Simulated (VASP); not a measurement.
**AlN: density, localisation and related maps**

Input file:

```
ALGO = Normal
EDIFF = 1E-6
ENCUT = 520
GGA = PE
ISIF = 2
ISMEAR = 0
LASPH = True
LCHARG = True
LELF = True
LREAL = Auto
LVHAR = True
LWAVE = False
NBANDS = 46
NELM = 100
PREC = Accurate
SIGMA = 0.01
```

Command:

```sh
cat potpaw_PBE.64/Al/POTCAR potpaw_PBE.64/N/POTCAR > POTCAR
mpirun -np 1 vasp_std > vasp.out
```

Space group P6₃mc.

These are results of Kohn-Sham DFT of a periodic cell, PBE, VASP PAW PBE potentials, recommended (VASP), not measurements.

Core electrons are frozen (PAW), and the valence fields are smoothed inside the atomic spheres.

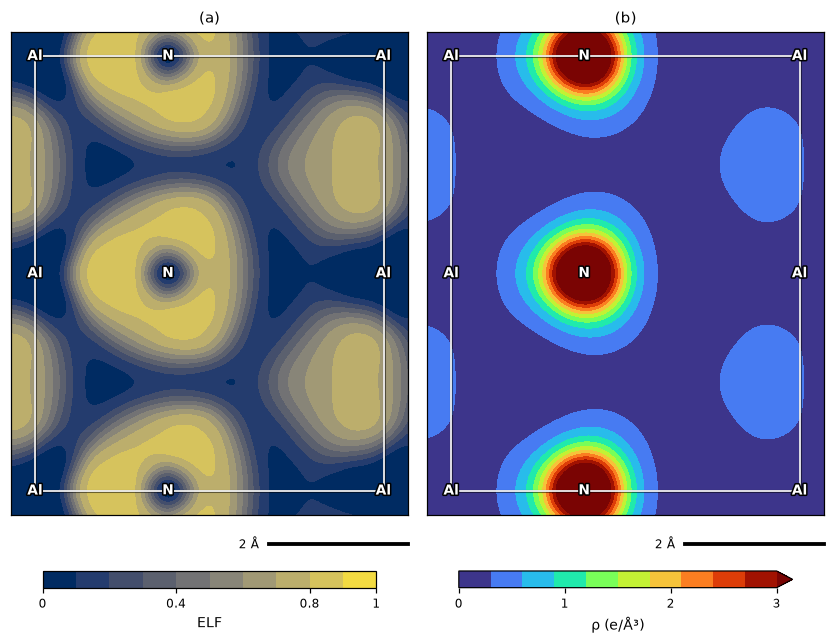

Figure 1. (a) electron localisation function; (b) valence charge density (pseudo) on the (010) plane of the calculation cell.

Question: Interpret the plot.

Answer:
- The plane passes through Al and N nuclei.
- Atoms just off the plane (Al, 0.9 Å away and N, 0.9 Å away) can leave unmarked features too.
- Al–N (1.91 Å): ρ at the midpoint is about 0.65 e/Å³; the ELF peaks at about 0.90 between the atoms; a polar covalent bond.
- Between the atoms the lowest density in this plane is 0.08 e/Å³.

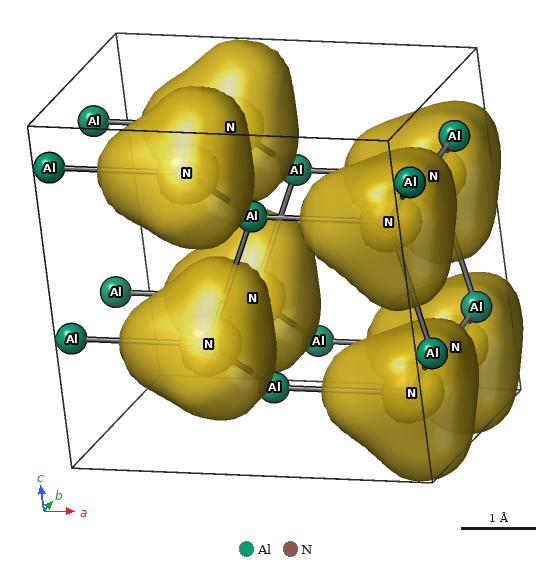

Figure 2. Isosurface of the electron localisation function at 0.7 (yellow), seen slightly off an axis. Only the valence region is drawn (cores and ρ < 0.01 e/Å³ removed). Sticks mark near contacts.

Question: Where are the electrons localised?

Answer: At this value the surface marks out eight regions on N in which the atom's valence shell and bonds are merged, counted in one cell of 16 atoms. Regions shared between cells count once. Profiles from the grid: Al–N (1.90 Å): the ELF peaks at about 0.90 between the atoms (a polar covalent bond).

Question: Metal or insulator at this level of theory?

Answer: It is gapped, with a Kohn–Sham gap of 4.0 eV on the k-point mesh, an upper bound to the gap of this method.

Timing: the PBE single point behind this (16 atoms in its input) took 56 s of wall time on one MPI rank of Intel Xeon Platinum 8488C (Sapphire Rapids). The host was shared with other jobs, which can slow a run.
